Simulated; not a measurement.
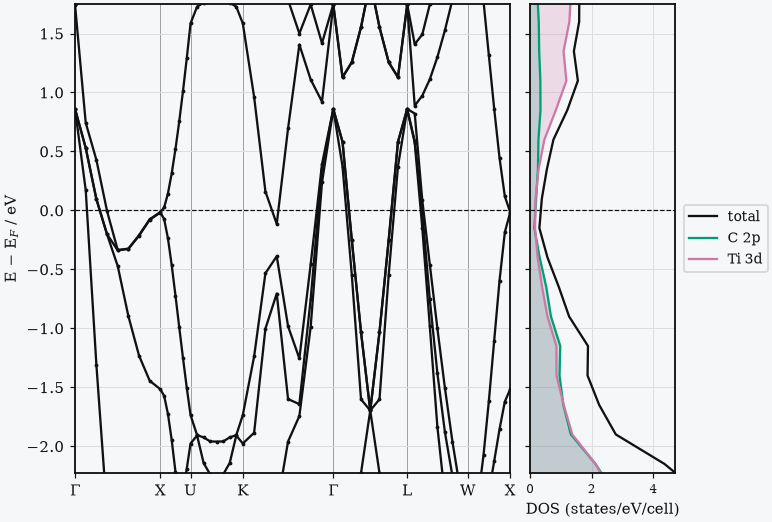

Describe the figure.

Band structure and density of states of TiC, space group Fm-3m (No. 225), 4 atoms in the cell, a database entry, rescaled. Computed with an electronic-structure code: DFT with PBEsol, PAW plane waves, Ueff = 1.33 eV on Ti d, spin-polarised, 7×7×7 k mesh, 420 eV cutoff, Methfessel-Paxton smearing of 0.02 eV. Energies are counted from the Fermi level. The path runs straight from each named point to the next. The partial curves are projected on Löwdin-orthogonalised atomic shells.

A metal: 4 bands cross the Fermi level along this path. The density of states at the Fermi level is about 0.34 per eV and cell (mean within 0.25 eV), or 0.084 per atom. By projected weight, the states within 0.3 eV of the Fermi level are Ti 3d (50 %) and C 2p (50 %).

The run started without moments.

The run behind this (4 atoms in its input) needed 21 s of wall time on one thread (processor not recorded). The program was a development build.
